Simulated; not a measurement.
# Formation energy of V_F in InF₃

An F vacancy (V_F) in InF₃ (R3̄c), in a supercell of 64 atoms, by r²SCAN, at geometries from PBEsol. Formation energies are given under In-rich conditions. The solid line is the lowest formation energy, dotted lines continue each charge state, and the slope is the charge.

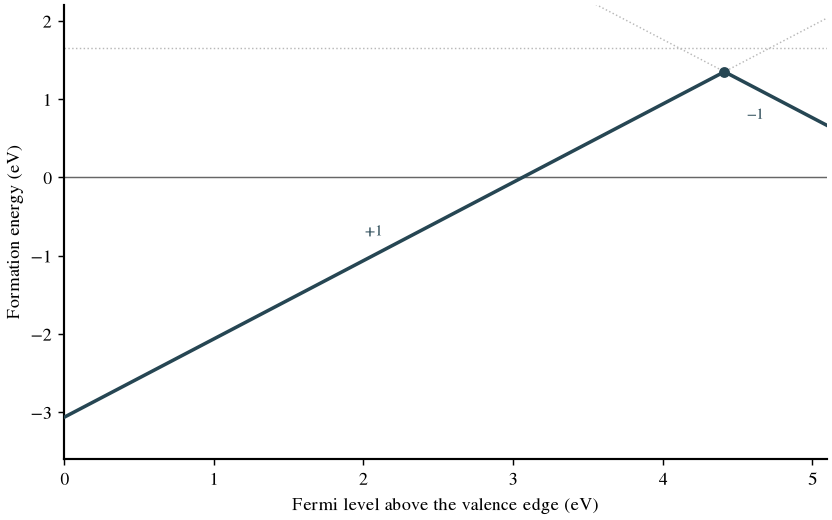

**Which charge state is the lowest with the Fermi level 4.1 eV above the valence edge, and what does the defect cost there?** +1, at 1.04 eV.

**Where is the level ε(+1/−1)?** 4.41 eV above the valence edge, which is 0.68 eV below the conduction edge.

**Does it act as a donor or an acceptor when the Fermi level is in the middle of the gap?** As a donor: it is positively charged.

Where a line runs below zero the crystal would take up the defect until the Fermi level has moved. Charge states from +1 to −1 were run. The corrections for finite cell size reach 0.35 eV. The gap is 5.10 eV in r²SCAN, as a rule still less than the measured one. Each limit is set by that element alone; where another compound of these elements is stable, the true range is narrower.

Unless a measurement is named, the values are calculated.

Measured cost of this study's runs, whether or not they are used above, all on 4 threads of Arm Neoverse V1, shared host:

| run | level | formula | atoms | charge | k-mesh | cutoff | wall time |
| --- | --- | --- | --- | --- | --- | --- | --- |
| SCF | r2SCAN | In16F47 | 63 | -1 | 1×1×1 | 500 eV | 41 s |
| SCF | r2SCAN, spin-polarised | In16F47 | 63 | 0 | 1×1×1 | 500 eV | 2 min |
| SCF | r2SCAN | In16F47 | 63 | +1 | 1×1×1 | 500 eV | 40 s |
| SCF and bands | r2SCAN | InF3 | 8 | 0 | 2×2×2 | 500 eV | 7.8 s |
| place-levels (post-processing) | r2SCAN | In16F47 | 63 | 0 | – | – | 0.2 s |

Each time is that of one step. Some steps read the files of earlier runs, which need not all be listed here.
